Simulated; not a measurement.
# Relaxation around an I vacancy in NaI

An I vacancy in NaI, a crystal with space group Fm3̄m: charge state +1, in a supercell of 53 atoms. The atoms were relaxed with PBEsol.

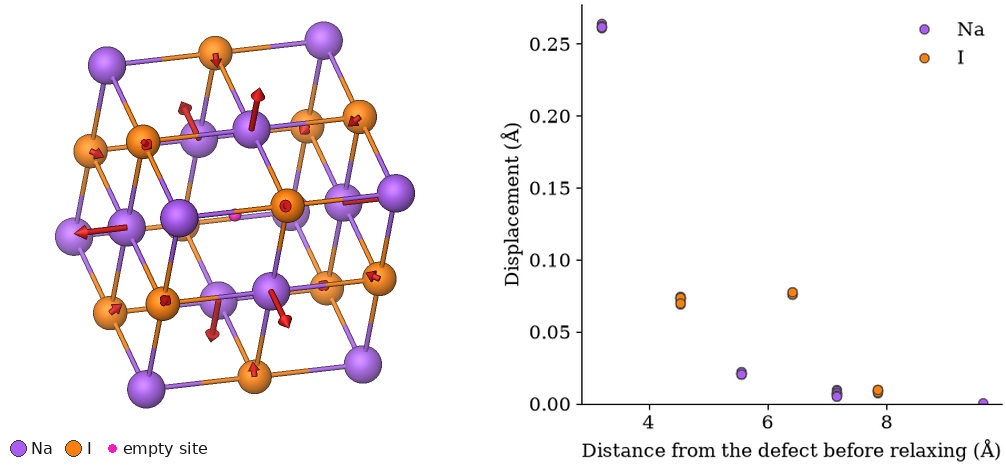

Left: the surroundings of the defect before relaxing, with arrows 6 times as long as the displacements. Right: how far each atom moves.

The nearest neighbours of the empty site are six Na. Their distance from it grows from 3.20 to 3.46 Å on average. The largest displacement is 0.26 Å; beyond 6.8 Å, half the shortest distance between a defect and its periodic image, no atom moves by more than 0.02 Å.

Cost of the run (relaxation of atoms, PBEsol, Na27I26, 53 atoms, charge +1, k-mesh 1×1×1, cutoff 420 eV): 2.8 min of wall time on 4 threads of Arm Neoverse V1, shared host.
